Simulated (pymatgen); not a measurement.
# Cu₂GeSe₃ seen with X-rays and with neutrons

Cu₂GeSe₃ in the orthorhombic space group Imm2, a = 3.986 Å, b = 11.725 Å and c = 5.536 Å (computed by DFT). The two patterns below are simulations from the same structure, for Cu Kα radiation (1.5418 Å) and neutrons of 2.52 Å (without magnetic scattering). The axis Q = 4π sin θ/λ doesn’t depend on the wavelength, so lines of the same planes stand at the same place.

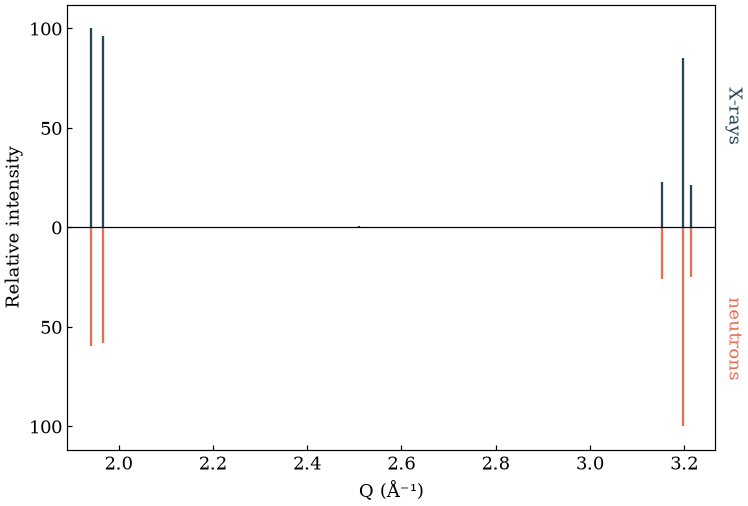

In the range that both cover, (101) (d = 3.235 Å) is the strongest line with X-rays and (132) (d = 1.965 Å) with neutrons. (101) goes from 100 % with X-rays to 60 % with neutrons. X-rays scatter from electrons, so Se with 34 of them outweighs Cu with 29, and the atoms' scattering falls off towards high Q. Neutrons scatter from nuclei, without such a fall-off, and with scattering lengths that have nothing to do with the number of electrons: 8.0 fm for Se, 8.2 fm for Ge and 7.7 fm for Cu. The X-ray pattern was computed with B factors of 1.1 to 1.2 Å², the neutron pattern with a B factor of 0.5 Å². Both patterns are scaled to their strongest line in the range shown; lines under about 0.5 % are missing. The structure is taken as given: this run doesn't tell whether it is the form that the compound takes at room conditions.

Run times and hardware (pymatgen, Cu2GeSe3), all on 1 thread of Arm Neoverse V1, shared host:

| run | wall time |
| --- | --- |
| X-ray powder pattern | 1.5 s |
| neutron powder pattern | 1.5 s |
